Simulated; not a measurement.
# SiGeH2 (singlet): PBE, r2SCAN, B97M-V, PBE0, B3LYP over a scan of the distance Ge2–H4, cc-pVTZ

How well do these functionals follow the top wave-function level for SiGeH2 (singlet) over a scan of the distance Ge2–H4?

Computed with an electronic-structure code, Gaussian basis. Level: cc-pVTZ, all electrons in the functionals.

To be run: PBE, r2SCAN, B97M-V, PBE0, B3LYP, at 1.409 Å; 1.541 Å; 1.725 Å; 2.104 Å; 2.913 Å; 4.213 Å.

## 1. The system

The geometry derives from a PBE0/def2-TZVP stationary point (not a proven minimum). One bond is set to the value named and the two fragments are kept rigid. No spin-orbit coupling is included. The filled d shell of Ge may be among the frozen orbitals whatever the setting's name suggests.

4 atoms, charge 0, spin multiplicity 1.

Atoms are counted from 1 here; the program's logs count them from 0.

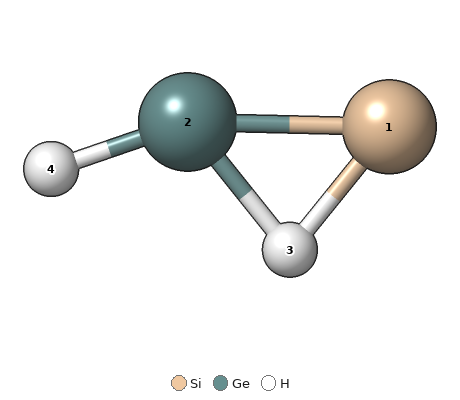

The structure; silicon light orange, germanium teal, hydrogen white; atoms are numbered from 1 in the order of the file.

No dispersion term is added; B97M-V holds VV10 nonlocal correlation. B3LYP takes the VWN-RPA correlation.

The geometry shown and the zero of energy belong to the point 1.541 Å. The yardstick, RCCSDT(Q), and other wave-function levels (R restricted, U unrestricted, valence and pair active spaces) come from earlier runs.

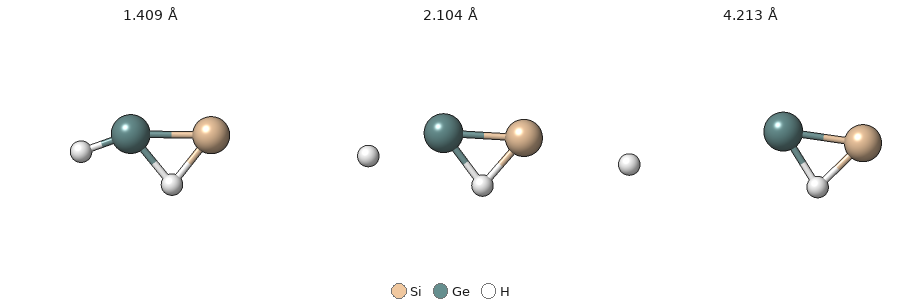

Three points of the scan; sticks are drawn by distance.

## 2. PBE, 1.409 Å

The input, in.yaml:

```yaml
crystal:
  periodic: [false, false, false]
  atoms:
    - {symbol: Si, position_ang: [0.000000, -0.003466, 1.564842]}
    - {symbol: Ge, position_ang: [0.000000, -0.023398, -0.585751]}
    - {symbol: H, position_ang: [0.000000, 1.327087, 0.521376]}
    - {symbol: H, position_ang: [0.000000, 0.455694, -1.910799]}
basis:
  gaussian: {orbitals: cc-pVTZ}
magnetization: {spin_polarized: true, initial_magnetization: 0}
hamiltonian: {xc: {name: PBE}}
output: {orbitals: {seedname: orbitals}}
```

Started as:

```sh
$ dft run in.yaml --threads 1 --pin off --events-out ev --progress --plain --max-ram 2816MiB --backend cpu
```

Standard output, shortened:

```text
Functional definition: PBE
  name "PBE"
  cite "Perdew, Burke & Ernzerhof, Phys. Rev. Lett. 77, 3865 (1996) doi:10.1103/PhysRevLett.77.3865"
  parent pbe
[...]
752 factors; their error is unknown
[...]
mean field -64414.58394730 eV, -2367.1922982901 hartree, gradient 2.0e-5 eV, S^2 0.000000; 1 other end points of the search recorded, 0 dependent functions left out
reference -64414.58397672 eV, -2367.1922993714 hartree; 24, 24 occupied and 81, 81 virtual orbitals, 752 factors
Total energy: -64414.58397672 eV, -2367.1922993714 hartree
```

Run time: 2.1 s. Hardware: 1 thread of AMD EPYC 7R13, shared host.

From the report: ⟨S²⟩ of the determinant 0.000 (pure singlet: 0.00).

## 3. PBE, 1.541 Å

The input, in.yaml:

```yaml
crystal:
  periodic: [false, false, false]
  atoms:
    - {symbol: Si, position_ang: [0.000000, -0.003907, 1.566064]}
    - {symbol: Ge, position_ang: [0.000000, -0.023839, -0.584529]}
    - {symbol: H, position_ang: [0.000000, 1.326646, 0.522598]}
    - {symbol: H, position_ang: [0.000000, 0.500279, -2.034109]}
basis:
  gaussian: {orbitals: cc-pVTZ}
magnetization: {spin_polarized: true, initial_magnetization: 0}
hamiltonian: {xc: {name: PBE}}
output: {orbitals: {seedname: orbitals}}
```

The command is unchanged.

Standard output, shortened:

```text
Functional definition: PBE
  name "PBE"
  cite "Perdew, Burke & Ernzerhof, Phys. Rev. Lett. 77, 3865 (1996) doi:10.1103/PhysRevLett.77.3865"
  parent pbe
[...]
752 factors; their error is unknown
[...]
mean field -64414.77890492 eV, -2367.1994628503 hartree, gradient 7.0e-6 eV, S^2 0.000000; 1 other end points of the search recorded, 0 dependent functions left out
reference -64414.77893456 eV, -2367.1994639397 hartree; 24, 24 occupied and 81, 81 virtual orbitals, 752 factors
Total energy: -64414.77893456 eV, -2367.1994639397 hartree
```

Run time: 2.4 s. Hardware: 1 thread of AMD EPYC 7R13, shared host.

From the report: ⟨S²⟩ of the determinant 0.000 (pure singlet: 0.00).

## 4. PBE, 1.725 Å

The input, in.yaml:

```yaml
crystal:
  periodic: [false, false, false]
  atoms:
    - {symbol: Si, position_ang: [0.000000, -0.004520, 1.567758]}
    - {symbol: Ge, position_ang: [0.000000, -0.024452, -0.582835]}
    - {symbol: H, position_ang: [0.000000, 1.326033, 0.524292]}
    - {symbol: H, position_ang: [0.000000, 0.562087, -2.205055]}
basis:
  gaussian: {orbitals: cc-pVTZ}
magnetization: {spin_polarized: true, initial_magnetization: 0}
hamiltonian: {xc: {name: PBE}}
output: {orbitals: {seedname: orbitals}}
```

The command is unchanged.

Standard output, shortened:

```text
Functional definition: PBE
  name "PBE"
  cite "Perdew, Burke & Ernzerhof, Phys. Rev. Lett. 77, 3865 (1996) doi:10.1103/PhysRevLett.77.3865"
  parent pbe
[...]
752 factors; their error is unknown
[...]
mean field -64414.62235285 eV, -2367.1937096682 hartree, gradient 2.0e-5 eV, S^2 0.000000; 1 other end points of the search recorded, 0 dependent functions left out
reference -64414.62238282 eV, -2367.1937107694 hartree; 24, 24 occupied and 81, 81 virtual orbitals, 752 factors
Total energy: -64414.62238282 eV, -2367.1937107694 hartree
```

Wall time 2.2 s (1 thread of AMD EPYC 7R13, shared host).

From the report: ⟨S²⟩ of the determinant 0.000 (pure singlet: 0.00).

From 1.541 Å: +3.6 kcal/mol.

## 5. PBE, 2.104 Å

The input, in.yaml:

```yaml
crystal:
  periodic: [false, false, false]
  atoms:
    - {symbol: Si, position_ang: [0.000000, -0.005784, 1.571254]}
    - {symbol: Ge, position_ang: [0.000000, -0.025716, -0.579339]}
    - {symbol: H, position_ang: [0.000000, 1.324769, 0.527788]}
    - {symbol: H, position_ang: [0.000000, 0.689691, -2.557977]}
basis:
  gaussian: {orbitals: cc-pVTZ}
magnetization: {spin_polarized: true, initial_magnetization: 0}
hamiltonian: {xc: {name: PBE}}
output: {orbitals: {seedname: orbitals}}
```

The command is unchanged.

Standard output, shortened:

```text
Functional definition: PBE
  name "PBE"
  cite "Perdew, Burke & Ernzerhof, Phys. Rev. Lett. 77, 3865 (1996) doi:10.1103/PhysRevLett.77.3865"
  parent pbe
[...]
752 factors; their error is unknown
[...]
mean field -64413.76521984 eV, -2367.1622106108 hartree, gradient 4.9e-5 eV, S^2 0.000000; 4 other end points of the search recorded, 0 dependent functions left out
reference -64413.76524960 eV, -2367.1622117046 hartree; 24, 24 occupied and 81, 81 virtual orbitals, 752 factors
Total energy: -64413.76524960 eV, -2367.1622117046 hartree
```

It took 4.5 s on 1 thread of AMD EPYC 7R13, shared host.

From the report: ⟨S²⟩ of the determinant 0.000 (pure singlet: 0.00).

From 1.541 Å: +23.4 kcal/mol.

## 6. PBE, 2.913 Å

The input, in.yaml:

```yaml
crystal:
  periodic: [false, false, false]
  atoms:
    - {symbol: Si, position_ang: [0.000000, -0.008483, 1.578718]}
    - {symbol: Ge, position_ang: [0.000000, -0.028415, -0.571875]}
    - {symbol: H, position_ang: [0.000000, 1.322070, 0.535252]}
    - {symbol: H, position_ang: [0.000000, 0.962071, -3.311311]}
basis:
  gaussian: {orbitals: cc-pVTZ}
magnetization: {spin_polarized: true, initial_magnetization: 0}
hamiltonian: {xc: {name: PBE}}
output: {orbitals: {seedname: orbitals}}
```

Same command.

Standard output, shortened:

```text
Functional definition: PBE
  name "PBE"
  cite "Perdew, Burke & Ernzerhof, Phys. Rev. Lett. 77, 3865 (1996) doi:10.1103/PhysRevLett.77.3865"
  parent pbe
[...]
752 factors; their error is unknown
[...]
mean field -64412.30562995 eV, -2367.1085716719 hartree, gradient 1.5e-5 eV, S^2 0.700304; 11 other end points of the search recorded, 0 dependent functions left out
reference -64412.30566146 eV, -2367.1085728298 hartree; 24, 24 occupied and 81, 81 virtual orbitals, 752 factors
Total energy: -64412.30566146 eV, -2367.1085728298 hartree
```

It took 13 s on 1 thread of AMD EPYC 7R13, shared host; peak memory 0.25 GiB.

From the report: ⟨S²⟩ of the determinant 0.700 (pure singlet: 0.00). The determinant of PBE (⟨S²⟩ 0.70) is far from a pure spin state, so its energy mixes those of several spin states; that is harmless only where they are near-degenerate.

From 1.541 Å: +57.0 kcal/mol.

## 7. PBE, 4.213 Å

The input, in.yaml:

```yaml
crystal:
  periodic: [false, false, false]
  atoms:
    - {symbol: Si, position_ang: [0.000000, -0.012819, 1.590712]}
    - {symbol: Ge, position_ang: [0.000000, -0.032751, -0.559881]}
    - {symbol: H, position_ang: [0.000000, 1.317734, 0.547246]}
    - {symbol: H, position_ang: [0.000000, 1.399763, -4.521859]}
basis:
  gaussian: {orbitals: cc-pVTZ}
magnetization: {spin_polarized: true, initial_magnetization: 0}
hamiltonian: {xc: {name: PBE}}
output: {orbitals: {seedname: orbitals}}
```

Same command.

Standard output, shortened:

```text
Functional definition: PBE
  name "PBE"
  cite "Perdew, Burke & Ernzerhof, Phys. Rev. Lett. 77, 3865 (1996) doi:10.1103/PhysRevLett.77.3865"
  parent pbe
[...]
752 factors; their error is unknown
[...]
mean field -64412.07256043 eV, -2367.1000065248 hartree, gradient 3.2e-6 eV, S^2 0.999585; 9 other end points of the search recorded, 0 dependent functions left out
reference -64412.07259631 eV, -2367.1000078433 hartree; 24, 24 occupied and 81, 81 virtual orbitals, 752 factors
Total energy: -64412.07259631 eV, -2367.1000078433 hartree
```

It took 14 s on 1 thread of AMD EPYC 7R13, shared host; peak memory 0.25 GiB.

From the report: ⟨S²⟩ of the determinant 1.000 (pure singlet: 0.00). The determinant of PBE (⟨S²⟩ 1.00) is far from a pure spin state, so its energy mixes those of several spin states; that is harmless only where they are near-degenerate.

From 1.541 Å: +62.4 kcal/mol.

## 8. r2SCAN, 1.409 Å

The input, in.yaml:

```yaml
crystal:
  periodic: [false, false, false]
  atoms:
    - {symbol: Si, position_ang: [0.000000, -0.003466, 1.564842]}
    - {symbol: Ge, position_ang: [0.000000, -0.023398, -0.585751]}
    - {symbol: H, position_ang: [0.000000, 1.327087, 0.521376]}
    - {symbol: H, position_ang: [0.000000, 0.455694, -1.910799]}
basis:
  gaussian: {orbitals: cc-pVTZ}
magnetization: {spin_polarized: true, initial_magnetization: 0}
hamiltonian: {xc: {name: r2SCAN}}
```

The command is unchanged.

Standard output, shortened:

```text
Functional definition: r2SCAN
  name "r2SCAN"
  cite "Furness, Kaplan, Ning, Perdew & Sun, J. Phys. Chem. Lett. 11, 8208 (2020) doi:10.1021/acs.jpclett.0c02405"
  cite "Furness, Kaplan, Ning, Perdew & Sun, J. Phys. Chem. Lett. 11, 9248 (2020) doi:10.1021/acs.jpclett.0c03077"
  parent r2scan
[...]
752 factors; their error is unknown
[...]
mean field -64426.11612962 eV, -2367.6160981734 hartree, gradient 4.2e-5 eV, S^2 0.000000; 2 other end points of the search recorded, 0 dependent functions left out
reference -64426.11614141 eV, -2367.6160986068 hartree; 24, 24 occupied and 81, 81 virtual orbitals, 752 factors
Total energy: -64426.11614141 eV, -2367.6160986068 hartree
```

It took 6 s on 1 thread of AMD EPYC 7R13, shared host.

From the report: ⟨S²⟩ of the determinant 0.000 (pure singlet: 0.00).

## 9. r2SCAN, 1.541 Å

The input, in.yaml:

```yaml
crystal:
  periodic: [false, false, false]
  atoms:
    - {symbol: Si, position_ang: [0.000000, -0.003907, 1.566064]}
    - {symbol: Ge, position_ang: [0.000000, -0.023839, -0.584529]}
    - {symbol: H, position_ang: [0.000000, 1.326646, 0.522598]}
    - {symbol: H, position_ang: [0.000000, 0.500279, -2.034109]}
basis:
  gaussian: {orbitals: cc-pVTZ}
magnetization: {spin_polarized: true, initial_magnetization: 0}
hamiltonian: {xc: {name: r2SCAN}}
output: {forces: true}
```

The command is unchanged.

Standard output, shortened:

```text
Functional definition: r2SCAN
  name "r2SCAN"
  cite "Furness, Kaplan, Ning, Perdew & Sun, J. Phys. Chem. Lett. 11, 8208 (2020) doi:10.1021/acs.jpclett.0c02405"
  cite "Furness, Kaplan, Ning, Perdew & Sun, J. Phys. Chem. Lett. 11, 9248 (2020) doi:10.1021/acs.jpclett.0c03077"
  parent r2scan
[...]
752 factors; their error is unknown
[...]
Total energy: -64426.27674301 eV, -2367.6220006067 hartree
Atom 0 at     0.000000    -0.003907     1.566064 Å, force    -0.000000    -0.005101     0.136712 eV/Å
Atom 1 at     0.000000    -0.023839    -0.584529 Å, force     0.000000     0.047054    -0.139108 eV/Å
Atom 2 at     0.000000     1.326646     0.522598 Å, force     0.000000    -0.029225    -0.034920 eV/Å
Atom 3 at     0.000000     0.500279    -2.034109 Å, force    -0.000000    -0.012728     0.037317 eV/Å
Dipole moment:    -0.000000     0.003288    -0.217755 e Å
```

Run time: 7 s. Hardware: 1 thread of AMD EPYC 7R13, shared host.

From the report: ⟨S²⟩ of the determinant 0.000 (pure singlet: 0.00).

## 10. r2SCAN, 1.725 Å

The input, in.yaml:

```yaml
crystal:
  periodic: [false, false, false]
  atoms:
    - {symbol: Si, position_ang: [0.000000, -0.004520, 1.567758]}
    - {symbol: Ge, position_ang: [0.000000, -0.024452, -0.582835]}
    - {symbol: H, position_ang: [0.000000, 1.326033, 0.524292]}
    - {symbol: H, position_ang: [0.000000, 0.562087, -2.205055]}
basis:
  gaussian: {orbitals: cc-pVTZ}
magnetization: {spin_polarized: true, initial_magnetization: 0}
hamiltonian: {xc: {name: r2SCAN}}
output: {forces: true}
```

The command is unchanged.

Standard output, shortened:

```text
Functional definition: r2SCAN
  name "r2SCAN"
  cite "Furness, Kaplan, Ning, Perdew & Sun, J. Phys. Chem. Lett. 11, 8208 (2020) doi:10.1021/acs.jpclett.0c02405"
  cite "Furness, Kaplan, Ning, Perdew & Sun, J. Phys. Chem. Lett. 11, 9248 (2020) doi:10.1021/acs.jpclett.0c03077"
  parent r2scan
[...]
752 factors; their error is unknown
[...]
Total energy: -64426.07247778 eV, -2367.6144939979 hartree
Atom 0 at     0.000000    -0.004520     1.567758 Å, force    -0.000000     0.037617     0.185061 eV/Å
Atom 1 at     0.000000    -0.024452    -0.582835 Å, force     0.000000     0.612145    -2.004569 eV/Å
Atom 2 at     0.000000     1.326033     0.524292 Å, force     0.000000    -0.017840     0.020113 eV/Å
Atom 3 at     0.000000     0.562087    -2.205055 Å, force    -0.000000    -0.631922     1.799395 eV/Å
Dipole moment:    -0.000000    -0.005646    -0.144886 e Å
```

Wall time 7.5 s (1 thread of AMD EPYC 7R13, shared host).

From the report: ⟨S²⟩ of the determinant 0.000 (pure singlet: 0.00).

From 1.541 Å: +4.7 kcal/mol.

## 11. r2SCAN, 2.104 Å

The input, in.yaml:

```yaml
crystal:
  periodic: [false, false, false]
  atoms:
    - {symbol: Si, position_ang: [0.000000, -0.005784, 1.571254]}
    - {symbol: Ge, position_ang: [0.000000, -0.025716, -0.579339]}
    - {symbol: H, position_ang: [0.000000, 1.324769, 0.527788]}
    - {symbol: H, position_ang: [0.000000, 0.689691, -2.557977]}
basis:
  gaussian: {orbitals: cc-pVTZ}
magnetization: {spin_polarized: true, initial_magnetization: 0}
hamiltonian: {xc: {name: r2SCAN}}
```

Same command.

Standard output, shortened:

```text
Functional definition: r2SCAN
  name "r2SCAN"
  cite "Furness, Kaplan, Ning, Perdew & Sun, J. Phys. Chem. Lett. 11, 8208 (2020) doi:10.1021/acs.jpclett.0c02405"
  cite "Furness, Kaplan, Ning, Perdew & Sun, J. Phys. Chem. Lett. 11, 9248 (2020) doi:10.1021/acs.jpclett.0c03077"
  parent r2scan
[...]
752 factors; their error is unknown
[...]
mean field -64425.12702584 eV, -2367.5797492800 hartree, gradient 2.6e-5 eV, S^2 0.000000; 6 other end points of the search recorded, 0 dependent functions left out
reference -64425.12703770 eV, -2367.5797497160 hartree; 24, 24 occupied and 81, 81 virtual orbitals, 752 factors
Total energy: -64425.12703770 eV, -2367.5797497160 hartree
```

Run time: 13 s. Hardware: 1 thread of AMD EPYC 7R13, shared host; peak memory 0.27 GiB.

From the report: ⟨S²⟩ of the determinant 0.000 (pure singlet: 0.00).

From 1.541 Å: +26.5 kcal/mol.

## 12. r2SCAN, 2.913 Å

The input, in.yaml:

```yaml
crystal:
  periodic: [false, false, false]
  atoms:
    - {symbol: Si, position_ang: [0.000000, -0.008483, 1.578718]}
    - {symbol: Ge, position_ang: [0.000000, -0.028415, -0.571875]}
    - {symbol: H, position_ang: [0.000000, 1.322070, 0.535252]}
    - {symbol: H, position_ang: [0.000000, 0.962071, -3.311311]}
basis:
  gaussian: {orbitals: cc-pVTZ}
magnetization: {spin_polarized: true, initial_magnetization: 0}
hamiltonian: {xc: {name: r2SCAN}}
output: {forces: true}
```

The command is unchanged.

Standard output:

```text
Functional definition: r2SCAN
  name "r2SCAN"
  cite "Furness, Kaplan, Ning, Perdew & Sun, J. Phys. Chem. Lett. 11, 8208 (2020) doi:10.1021/acs.jpclett.0c02405"
  cite "Furness, Kaplan, Ning, Perdew & Sun, J. Phys. Chem. Lett. 11, 9248 (2020) doi:10.1021/acs.jpclett.0c03077"
  parent r2scan
  parameter k0 = 0.174
  parameter k1 = 0.065
  parameter a1 = 4.9479
  exchange = r2scan_x(k0 = k0, k1 = k1, a1 = a1)
  correlation = r2scan_c
752 factors; their error is unknown
mean field evaluation 1: about -64422.0415 eV, gradient 1.5e1 eV
mean field evaluation 2: about -64418.1855 eV, gradient 2.2e1 eV
mean field evaluation 4: about -64423.1456 eV, gradient 3.9e0 eV
mean field evaluation 8: about -64423.3547 eV, gradient 1.2e0 eV
mean field evaluation 16: about -64423.3524 eV, gradient 2.3e-3 eV
mean field evaluation 32: about -64423.8221 eV, gradient 1.1e-5 eV
mean field evaluation 64: about -64423.8335 eV, gradient 4.9e-1 eV
mean field evaluation 96: about -64423.1642 eV, gradient 4.8e0 eV
mean field -64423.82205456 eV, -2367.5317924699 hartree, gradient 9.4e-6 eV, S^2 0.774657; 10 other end points of the search recorded, 0 dependent functions left out
the calculation of the forces begins
reference -64423.82206763 eV, -2367.5317929505 hartree; 24, 24 occupied and 81, 81 virtual orbitals, 752 factors
Total energy: -64423.82206763 eV, -2367.5317929505 hartree
Atom 0 at     0.000000    -0.008483     1.578718 Å, force    -0.000000     0.170778     0.543526 eV/Å
Atom 1 at     0.000000    -0.028415    -0.571875 Å, force     0.000000     0.107472    -1.371729 eV/Å
Atom 2 at     0.000000     1.322070     0.535252 Å, force     0.000000    -0.058802     0.200506 eV/Å
Atom 3 at     0.000000     0.962071    -3.311311 Å, force    -0.000000    -0.219449     0.627697 eV/Å
Dipole moment:     0.000000    -0.016044     0.073160 e Å
```

It took 32 s on 1 thread of AMD EPYC 7R13, shared host; peak memory 0.28 GiB.

From the report: ⟨S²⟩ of the determinant 0.775 (pure singlet: 0.00). The determinant of r2SCAN (⟨S²⟩ 0.77) is far from a pure spin state, so its energy mixes those of several spin states; that is harmless only where they are near-degenerate.

From 1.541 Å: +56.6 kcal/mol.

## 13. r2SCAN, 4.213 Å

The input, in.yaml:

```yaml
crystal:
  periodic: [false, false, false]
  atoms:
    - {symbol: Si, position_ang: [0.000000, -0.012819, 1.590712]}
    - {symbol: Ge, position_ang: [0.000000, -0.032751, -0.559881]}
    - {symbol: H, position_ang: [0.000000, 1.317734, 0.547246]}
    - {symbol: H, position_ang: [0.000000, 1.399763, -4.521859]}
basis:
  gaussian: {orbitals: cc-pVTZ}
magnetization: {spin_polarized: true, initial_magnetization: 0}
hamiltonian: {xc: {name: r2SCAN}}
```

Launched as before.

Standard output, shortened:

```text
Functional definition: r2SCAN
  name "r2SCAN"
  cite "Furness, Kaplan, Ning, Perdew & Sun, J. Phys. Chem. Lett. 11, 8208 (2020) doi:10.1021/acs.jpclett.0c02405"
  cite "Furness, Kaplan, Ning, Perdew & Sun, J. Phys. Chem. Lett. 11, 9248 (2020) doi:10.1021/acs.jpclett.0c03077"
  parent r2scan
[...]
752 factors; their error is unknown
[...]
mean field -64423.53082579 eV, -2367.5210900101 hartree, gradient 1.0e-5 eV, S^2 1.006089; 11 other end points of the search recorded, 0 dependent functions left out
reference -64423.53084080 eV, -2367.5210905619 hartree; 24, 24 occupied and 81, 81 virtual orbitals, 752 factors
Total energy: -64423.53084080 eV, -2367.5210905619 hartree
```

Run time: 34 s. Hardware: 1 thread of AMD EPYC 7R13, shared host; peak memory 0.27 GiB.

From the report: ⟨S²⟩ of the determinant 1.006 (pure singlet: 0.00). The determinant of r2SCAN (⟨S²⟩ 1.01) is far from a pure spin state, so its energy mixes those of several spin states; that is harmless only where they are near-degenerate.

From 1.541 Å: +63.3 kcal/mol.

## 14. B97M-V, 1.409 Å

The input, in.yaml:

```yaml
crystal:
  periodic: [false, false, false]
  atoms:
    - {symbol: Si, position_ang: [0.000000, -0.003466, 1.564842]}
    - {symbol: Ge, position_ang: [0.000000, -0.023398, -0.585751]}
    - {symbol: H, position_ang: [0.000000, 1.327087, 0.521376]}
    - {symbol: H, position_ang: [0.000000, 0.455694, -1.910799]}
basis:
  gaussian: {orbitals: cc-pVTZ}
magnetization: {spin_polarized: true, initial_magnetization: 0}
hamiltonian: {xc: {name: B97M-V}}
```

Launched as before.

Standard output, shortened:

```text
Functional definition: B97M-V
  name "B97M-V"
  cite "Mardirossian & Head-Gordon, J. Chem. Phys. 142, 074111 (2015) doi:10.1063/1.4907719"
  cite "Becke, J. Chem. Phys. 107, 8554 (1997) doi:10.1063/1.475007"
  cite "Vydrov & Van Voorhis, J. Chem. Phys. 133, 244103 (2010) doi:10.1063/1.3521275"
  # Of w^i u^j: cxij and so on, Table III.
[...]
  gx(w, u) = cx00 + cx01*u + cx02*u^2 + (cx10 + cx11*u)*w
[...]
  gos(w, u) = cos00 + cos01*u + cos03*u^3 + cos10*w + cos32*w^3*u^2
[...]
      + integral(e_c_pw_mod_opposite_spin*gos(b97_w_opposite, b97_u_opposite)) + vv10(b, c)
752 factors; their error is unknown
[...]
mean field -64414.61005321 eV, -2367.1932576647 hartree, gradient 9.0e-6 eV, S^2 0.000000; 1 other end points of the search recorded, 0 dependent functions left out
reference -64414.61009850 eV, -2367.1932593290 hartree; 24, 24 occupied and 81, 81 virtual orbitals, 752 factors
Total energy: -64414.61009850 eV, -2367.1932593290 hartree
```

Run time: 9.5 s. Hardware: 1 thread of AMD EPYC 7R13, shared host; peak memory 0.28 GiB.

From the report: ⟨S²⟩ of the determinant 0.000 (pure singlet: 0.00).

(Continued in part 2 of 3.)
